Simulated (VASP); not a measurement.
Potential calculation, with input and output: Cu (part 1 of 2)

Cu (I4/mmm, 1 atom in the cell), computed with Kohn-Sham DFT of a periodic cell, r2SCAN with D3(BJ), DFT+U, VASP PAW PBE potentials, recommended, no spin polarisation (VASP 6.6.1).

The structure derives from a Materials Project entry. It belongs to a series of runs on one base structure; here: volume scaled by 1.04.

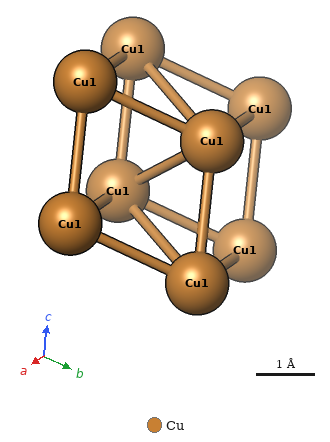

*The input geometry (ball-and-stick view of the cell of the calculation, seen slightly off an axis; atoms are numbered from 1 in the order of the input).*

## Key numbers

| quantity | value |
| --- | --- |
| outcome | converged |
| space group (tolerance 0.01 Å) | I4/mmm (139) |
| electrons treated | 11 |
| free energy | −8.6655 eV |
| dispersion energy | −0.2720 eV |
| Fermi energy of the self-consistent step | 6.739 eV |
| gap on the k-point mesh | none (metallic) |
| pressure | −10.28 GPa |
| largest force (length of the vector) | under 0.001 eV/Å |
| hardware | 1 thread of Intel Xeon (Granite Rapids), 360 GiB of memory available, shared host |

## Remarks

The cell is under a tension of 10.3 GPa at this level, so it is not at its equilibrium volume.

## INCAR
```
SYSTEM = Cu
PREC     = Accurate       ! precision mode
ENCUT    = 520            ! plane-wave cutoff, eV
EDIFF    = 1E-7           ! SCF threshold, eV
ISMEAR   = 0              ! smearing method
SIGMA    = 0.1            ! smearing width, eV
LREAL    = .FALSE.        ! projectors in reciprocal space
LASPH    = .TRUE.         ! aspherical terms in the spheres
NELM     = 80             ! most SCF steps
ALGO     = Normal         ! electronic algorithm
ISIF     = 2              ! what is computed and relaxed
LWAVE    = .FALSE.        ! write WAVECAR
LCHARG   = .TRUE.         ! write CHGCAR
LMAXMIX  = 4              ! l up to which the mixer works
LDAU     = .TRUE.         ! DFT+U
LDAUTYPE = 2            
LDAUL    = 2              ! shell
LDAUU    = 8              ! U, eV
LDAUJ    = 0            
LDAUPRINT= 1            
METAGGA  = R2SCAN         ! meta-GGA
LMIXTAU  = .TRUE.       
IVDW     = 12             ! dispersion correction
VDW_S6   = 1.0          
VDW_S8   = 0.78981345   
VDW_A1   = 0.49484001   
VDW_A2   = 5.73083694   
LVHAR    = .TRUE.
```

## KPOINTS
```
Automatic mesh
0
G
  13 13 13
  0 0 0
```

## POSCAR
```
Cu
1.0
   -1.4617796199      1.4617796199      1.3941898615
    1.4617796199     -1.4617796199      1.3941898615
    1.4617796199      1.4617796199     -1.3941898615
Cu
1
Cartesian
    0.0000000000      0.0000000000      0.0000000000
```

Command:
```bash
cat potpaw_PBE.64/Cu/POTCAR > POTCAR
mpirun -np 1 vasp_std > vasp.out
```

## OSZICAR
```
N       E                     dE             d eps       ncg     rms          rms(c)
DAV:   1     0.349963599739E+02    0.34996E+02   -0.60192E+03  3600   0.215E+03
DAV:   2    -0.948616316627E+01   -0.44483E+02   -0.42328E+02  3548   0.211E+02
DAV:   3    -0.102095156853E+02   -0.72335E+00   -0.72279E+00  4055   0.395E+01
DAV:   4    -0.102160618034E+02   -0.65461E-02   -0.65454E-02  4015   0.348E+00
DAV:   5    -0.102161700163E+02   -0.10821E-03   -0.10821E-03  3997   0.378E-01    0.360E+00
DAV:   6    -0.851595214139E+01    0.17002E+01   -0.83047E+00  3817   0.773E+01    0.308E+00
DAV:   7    -0.839186256035E+01    0.12409E+00   -0.15599E+00  3829   0.324E+01    0.281E-01
DAV:   8    -0.839470137123E+01   -0.28388E-02   -0.15028E-01  3866   0.992E+00    0.616E-01
DAV:   9    -0.838992371469E+01    0.47777E-02   -0.42892E-02  4794   0.513E+00    0.253E-02
DAV:  10    -0.839352528329E+01   -0.36016E-02   -0.48866E-03  3578   0.125E+00    0.984E-02
DAV:  11    -0.839354426086E+01   -0.18978E-04   -0.64464E-04  4804   0.603E-01    0.274E-02
DAV:  12    -0.839352794460E+01    0.16316E-04   -0.88722E-05  3732   0.214E-01    0.868E-03
DAV:  13    -0.839354929527E+01   -0.21351E-04   -0.30865E-05  3626   0.110E-01    0.217E-03
DAV:  14    -0.839354969777E+01   -0.40249E-06   -0.22686E-06  3749   0.322E-02    0.146E-04
DAV:  15    -0.839354990536E+01   -0.20759E-06   -0.35103E-08  2140   0.317E-03    0.119E-04
DAV:  16    -0.839354945626E+01    0.44910E-06   -0.28876E-08  1812   0.330E-03    0.105E-04
DAV:  17    -0.839354953654E+01   -0.80274E-07   -0.24585E-09  1777   0.104E-03
   1 F= -.86655301E+01 E0= -.86650124E+01  d E =-.103543E-02
```

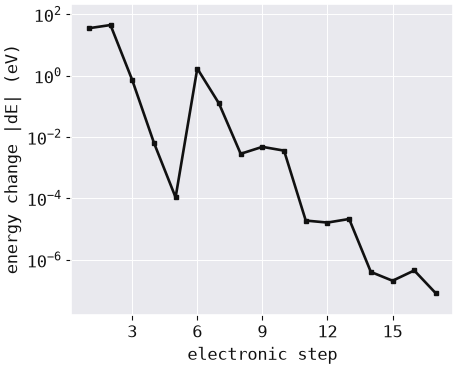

*Convergence of the self-consistent field: energy change |dE| against the electronic step.*

It takes 17 electronic steps. The density is held fixed in the first few steps, and dE rises again when its update begins.

## Parts of OUTCAR
```
SYSTEM = Cu
   PREC = Accurate
   ENCUT = 520
   EDIFF = 1E-7
   ISMEAR = 0
   LREAL = .FALSE.
   LASPH = .TRUE.
   NELM = 80
   ISIF = 2
   METAGGA = R2SCAN
   IVDW = 12
   VDW_S6 = 1.0
   VDW_S8 = 0.78981345
   VDW_A1 = 0.49484001
   VDW_A2 = 5.73083694
     VDW_S6 = 1
     VDW_S8 = 0.79
     VDW_A1 = 0.495
     VDW_A2 = 5.731
 IVDW          = 12
 VDW_S6        =  1.00000000  s6, scaling of the dipole-dipole dispersion
 VDW_S8        =  0.78981345  s8, scaling of the dipole-quadrupole dispersion
 VDW_A1        =  0.49484001  a1, scaling of the critical radii
 VDW_A2        =  5.73083694  a2, offset of the critical radii
 VDW_RADIUS    = 50.20216178  two-body interaction cutoff (in Angstroms)
 VDW_CNRADIUS  = 21.16708996  CN, coordination number cutoff (in Angstroms)

 ion  position               nearest neighbor table
   1  0.000  0.000  0.000-

  LATTYP: Found a body centered tetragonal cell.
 ALAT       =     2.9235592398
 C/A-ratio  =     0.9537620052

  Lattice vectors:

 A1 = (  -1.4617796199,   1.4617796199,   1.3941898615)
 A2 = (   1.4617796199,  -1.4617796199,   1.3941898615)
 A3 = (   1.4617796199,   1.4617796199,  -1.3941898615)

Analysis of symmetry for initial positions (statically):
=====================================================================
 Subroutine PRICEL returns:
 Original cell was already a primitive cell.

 Routine SETGRP: Setting up the symmetry group for a
 body centered tetragonal supercell.

 Subroutine GETGRP returns: Found 16 space group operations
 (whereof 16 operations were pure point group operations)
 out of a pool of 16 trial point group operations.

The static configuration has the point symmetry D_4h.

Analysis of symmetry for dynamics (positions and initial velocities):
=====================================================================
 Subroutine PRICEL returns:
 Original cell was already a primitive cell.

 Routine SETGRP: Setting up the symmetry group for a
 body centered tetragonal supercell.

 Subroutine GETGRP returns: Found 16 space group operations
 (whereof 16 operations were pure point group operations)
 out of a pool of 16 trial point group operations.

The dynamic configuration has the point symmetry D_4h.

 Subroutine INISYM returns: Found 16 space group operations
 (whereof 16 operations are pure point group operations),
 and found     1 'primitive' translations

----------------------------------------------------------------------------------------

                                     Primitive cell

  volume of cell :      11.9164

  direct lattice vectors                    reciprocal lattice vectors
    -1.461779620  1.461779620  1.394189861     0.000000000  0.342048824  0.358631212
     1.461779620 -1.461779620  1.394189861     0.342048824  0.000000000  0.358631212
     1.461779620  1.461779620 -1.394189861     0.342048824  0.342048824  0.000000000

  length of vectors
     2.493464394  2.493464394  2.493464394     0.495594334  0.495594334  0.483730086

  position of ions in fractional coordinates (direct lattice)
     0.000000000  0.000000000  0.000000000

  ion indices of the primitive-cell ions
   primitive index   ion index
                 1           1

----------------------------------------------------------------------------------------

 KPOINTS: Automatic mesh

Automatic generation of k-mesh.
 Grid dimensions read from file:
 generate k-points for:   13   13   13

 Generating k-lattice:

  Cartesian coordinates                     Fractional coordinates (reciprocal lattice)
     0.000000000  0.026311448  0.027587016     0.076923077  0.000000000  0.000000000
     0.026311448  0.000000000  0.027587016     0.000000000  0.076923077  0.000000000
     0.026311448  0.026311448  0.000000000     0.000000000  0.000000000  0.076923077

  Length of vectors
     0.038122641  0.038122641  0.037210007

  Shift w.r.t. Gamma in fractional coordinates (k-lattice)
     0.000000000  0.000000000  0.000000000

 Subroutine IBZKPT returns following result:
 ===========================================

 Found    196 irreducible k-points:

 Following reciprocal coordinates:
            Coordinates               Weight
  0.000000  0.000000  0.000000      1.000000
  0.076923  0.000000  0.000000      8.000000
  0.153846  0.000000  0.000000      8.000000
  0.230769 -0.000000  0.000000      8.000000
  0.307692  0.000000  0.000000      8.000000
  0.384615 -0.000000  0.000000      8.000000
  0.461538  0.000000  0.000000      8.000000
  0.076923  0.076923  0.000000      8.000000
  0.153846  0.076923  0.000000     16.000000
  0.230769  0.076923  0.000000     16.000000
  0.307692  0.076923 -0.000000     16.000000
  0.384615  0.076923  0.000000     16.000000
  0.461538  0.076923  0.000000     16.000000
 -0.461538  0.076923  0.000000     16.000000
 -0.384615  0.076923 -0.000000     16.000000
 -0.307692  0.076923  0.000000     16.000000
 -0.230769  0.076923  0.000000     16.000000
 -0.153846  0.076923  0.000000     16.000000
 -0.076923  0.076923  0.000000      4.000000
  0.153846  0.153846  0.000000      8.000000
  0.230769  0.153846 -0.000000     16.000000
  0.307692  0.153846  0.000000     16.000000
  0.384615  0.153846  0.000000     16.000000
  0.461538  0.153846  0.000000     16.000000
 -0.461538  0.153846  0.000000     16.000000
 -0.384615  0.153846 -0.000000     16.000000
 -0.307692  0.153846  0.000000     16.000000
 -0.230769  0.153846 -0.000000     16.000000
 -0.153846  0.153846  0.000000      4.000000
  0.230769  0.230769  0.000000      8.000000
  0.307692  0.230769  0.000000     16.000000
  0.384615  0.230769  0.000000     16.000000
  0.461538  0.230769  0.000000     16.000000
 -0.461538  0.230769  0.000000     16.000000
 -0.384615  0.230769 -0.000000     16.000000
 -0.307692  0.230769  0.000000     16.000000
 -0.230769  0.230769  0.000000      4.000000
  0.307692  0.307692  0.000000      8.000000
  0.384615  0.307692  0.000000     16.000000
  0.461538  0.307692 -0.000000     16.000000
 -0.461538  0.307692 -0.000000     16.000000
 -0.384615  0.307692 -0.000000     16.000000
 -0.307692  0.307692  0.000000      4.000000
  0.384615  0.384615  0.000000      8.000000
  0.461538  0.384615  0.000000     16.000000
 -0.461538  0.384615  0.000000     16.000000
 -0.384615  0.384615  0.000000      4.000000
  0.461538  0.461538  0.000000      8.000000
 -0.461538  0.461538  0.000000      4.000000
  0.076923  0.076923  0.076923      8.000000
 [... further k-points ...]
```
